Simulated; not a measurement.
**CH2N (doublet): correlated methods under varied settings at distance H1–H2 along a hydrogen transfer = 0.860 Å**

Aim: run CH2N (doublet) at one geometry under a spread of methods and options, and see what each costs and gives.

Program: an electronic-structure code, Gaussian basis. Level of theory: the settings change from run to run. These are calculated values, not measurements.

6 further runs of the same task are left out: 1 for a known fault of the program, 1 for a mislabelled method, 4 that didn't finish.

### 1 What is computed

The geometry derives from fragments relaxed apart (PBE0/def2-TZVP) and kept rigid, so it is no stationary point. A hydrogen atom is moved between rigid fragments.

4 atoms, charge 0, spin multiplicity 2.

Atoms are counted from 1 here; the program's logs count them from 0.

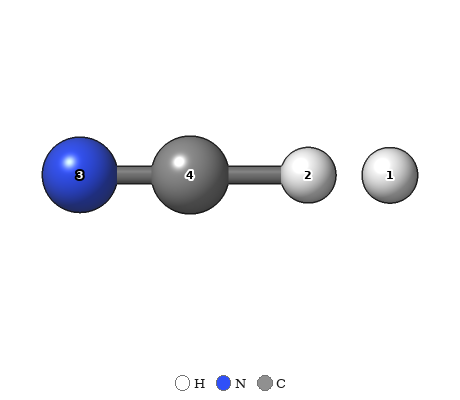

The geometry (hydrogen white, nitrogen blue, carbon grey); atoms are numbered from 1 in the order of the file.

### 2 HF/STO-3G

Contents of in.yaml:

```yaml
crystal:
  periodic: [false, false, false]
  atoms:
    - {symbol: H, position_ang: [0.000000, 0.000000, -1.556521]}
    - {symbol: H, position_ang: [0.000000, 0.000000, -0.696521]}
    - {symbol: N, position_ang: [0.000000, 0.000000, 1.706563]}
    - {symbol: C, position_ang: [0.000000, 0.000000, 0.546479]}
basis:
  gaussian: {orbitals: STO-3G}
magnetization: {spin_polarized: false, initial_magnetization: 1}
hamiltonian: {xc: hf}
output: {orbitals: {seedname: orbitals}}
```

The run is started by

```console
$ dft run in.yaml --threads 1 --pin off --events-out ev --progress --plain --max-ram 2393MiB
```

The program printed:

```text
Functional definition: HF
  name "HF"
  cite "Fock, Z. Phys. 61, 126 (1930) doi:10.1007/BF01340294"
  parent pbe
  exchange = exact_x
  correlation = 0
157 factors; integrals over basis functions are off by at most 3.2e-5 eV
mean field evaluation 1: about -2503.3619 eV, gradient 2.7e1 eV
mean field evaluation 2: about -2503.3839 eV, gradient 2.7e1 eV
mean field evaluation 4: about -2505.7215 eV, gradient 3.2e0 eV
mean field evaluation 8: about -2505.8467 eV, gradient 1.5e-1 eV
mean field -2505.84720192 eV, -92.0881861465 hartree, gradient 2.3e-5 eV, S^2 0.750000; 0 other end points of the search recorded, 0 dependent functions left out
reference -2505.84720192 eV, -92.0881861465 hartree; 8, 7 occupied and 4, 5 virtual orbitals, 157 factors
Total energy: -2505.84720192 eV, -92.0881861465 hartree
```

Run time: 0.15 s. Hardware: 1 thread of Intel Xeon Platinum 8488C, shared host.

### 3 CCSD on ROHF/STO-3G

in.yaml, as its differences from that of step 2:

```diff
@@ -10,3 +10,4 @@
 magnetization: {spin_polarized: false, initial_magnetization: 1}
-hamiltonian: {xc: hf}
-output: {orbitals: {seedname: orbitals}}
+correlation: {method: ccsd, electrons: outside_noble_gas}
+scf: {lower_state_search: light}
+output: {forces: true}
```

The command is unchanged.

The program printed, shortened:

```text
Functional definition: HF
  name "HF"
  cite "Fock, Z. Phys. 61, 126 (1930) doi:10.1007/BF01340294"
  parent pbe
[...]
157 factors; integrals over basis functions are off by at most 3.2e-5 eV
[...]
mean field -2505.84720192 eV, -92.0881861465 hartree, gradient 5.5e-6 eV, S^2 0.750000; 0 other end points of the search recorded, 0 dependent functions left out
2 core orbitals not correlated: weight in the atoms' cores, before any rotation towards them, 1.000 or more for the frozen orbitals, at most 0.000 for the correlated occupied ones
reference -2505.84720192 eV, -92.0881861465 hartree; 6, 5 occupied and 4, 5 virtual orbitals, 157 factors
second order -4.45622679 eV of doubles, -0.12503978 eV of singles
cycle   1  -4.55281472 eV  change    3.5e-2 eV  update   7.7e-2
[...]
cycle  14  -4.95568821 eV  change    5.7e-6 eV  update   1.7e-6
WARN: the results are in doubt because among natural orbitals full CI differs from the method by -0.083 eV
[...]
Total energy: -2510.80289013 eV, -92.2703043291 hartree
Atom 0 at     0.000000     0.000000    -1.556521 Å, force    -0.000000     0.000000    -2.104588 eV/Å
Atom 1 at     0.000000     0.000000    -0.696521 Å, force    -0.000000    -0.000000     0.793539 eV/Å
Atom 2 at     0.000000     0.000000     1.706563 Å, force     0.000000    -0.000000     6.783672 eV/Å
Atom 3 at     0.000000     0.000000     0.546479 Å, force     0.000000     0.000000    -5.472623 eV/Å
Dipole moment:     0.000000     0.000000    -0.491649 e Å
In doubt: among natural orbitals full CI differs from the method by -0.083 eV
```

Wall time 0.57 s (1 thread of Intel Xeon Platinum 8488C, shared host).

From the report: correlation -4.9557 eV; T1 0.029; largest double amplitude 0.14. Mind the lines of doubt at the end of the log.

### 4 CCSD(T) on UHF/6-31G*

Contents of in.yaml:

```yaml
crystal:
  periodic: [false, false, false]
  atoms:
    - {symbol: H, position_ang: [0.000000, 0.000000, -1.556521]}
    - {symbol: H, position_ang: [0.000000, 0.000000, -0.696521]}
    - {symbol: N, position_ang: [0.000000, 0.000000, 1.706563]}
    - {symbol: C, position_ang: [0.000000, 0.000000, 0.546479]}
basis:
  gaussian: {orbitals: "6-31G*"}
magnetization: {spin_polarized: true, initial_magnetization: 1}
correlation: {method: ccsd_t, electrons: outside_noble_gas}
```

The command is unchanged.

The program printed, shortened:

```text
Functional definition: HF
  name "HF"
  cite "Fock, Z. Phys. 61, 126 (1930) doi:10.1007/BF01340294"
  parent pbe
[...]
346 factors; integrals over basis functions are off by at most 5.8e-4 eV
[...]
mean field -2539.33599345 eV, -93.3188765357 hartree, gradient 2.9e-6 eV, S^2 0.999953; 1 other end points of the search recorded, 0 dependent functions left out
determinant -2539.33599345 eV, -93.3188765357 hartree, with singles and doubles -2547.44188407 eV, -93.6167625213 hartree
determinant -2535.91852442 eV, -93.1932868652 hartree, with singles and doubles -2543.23623891 eV, -93.4622079125 hartree
2 core orbitals not correlated: weight in the atoms' cores, before any rotation towards them, 1.000 or more for the frozen orbitals, at most 0.000 for the correlated occupied ones
reference -2539.33599345 eV, -93.3188765357 hartree; 6, 5 occupied and 26, 27 virtual orbitals, 346 factors
second order -7.31869306 eV of doubles, -0.00000000 eV of singles
cycle   1  -8.10572786 eV  change    1.6e-4 eV  update   1.9e-3
[...]
cycle   9  -8.10585235 eV  change   -7.1e-6 eV  update   2.0e-6
perturbative correction -0.34079706 eV, -0.0125240610 hartree
Total energy: -2547.78264287 eV, -93.6292851763 hartree
```

Wall time 2.2 s (1 thread of Intel Xeon Platinum 8488C, shared host).

From the report: ⟨S²⟩ of the determinant 1.000 (pure doublet: 0.75); correlation -8.4466 eV; T1 0.052; largest double amplitude 0.11.

### 5 The runs in one table

 † marks a result that the program doubts.

```tsv
level	correlated	functions	energy (eV)	time
HF/STO-3G		12	-2505.8472	0.15 s
CCSD on ROHF/STO-3G †	outside noble gas	12	-2510.8029	0.57 s
CCSD(T) on UHF/6-31G*	outside noble gas	34	-2547.7826	2.2 s
```

### 6 Summary of results

```
quantity                         value
    runs                             3
quickest             HF/STO-3G, 0.15 s
 slowest  CCSD(T) on UHF/6-31G*, 2.2 s
```

Total energies in different bases, with other cores or another treatment of relativity can't be set against each other. CCSD(T) on UHF/6-31G* took 15 times as long as HF/STO-3G; the jobs differ in more than the method.
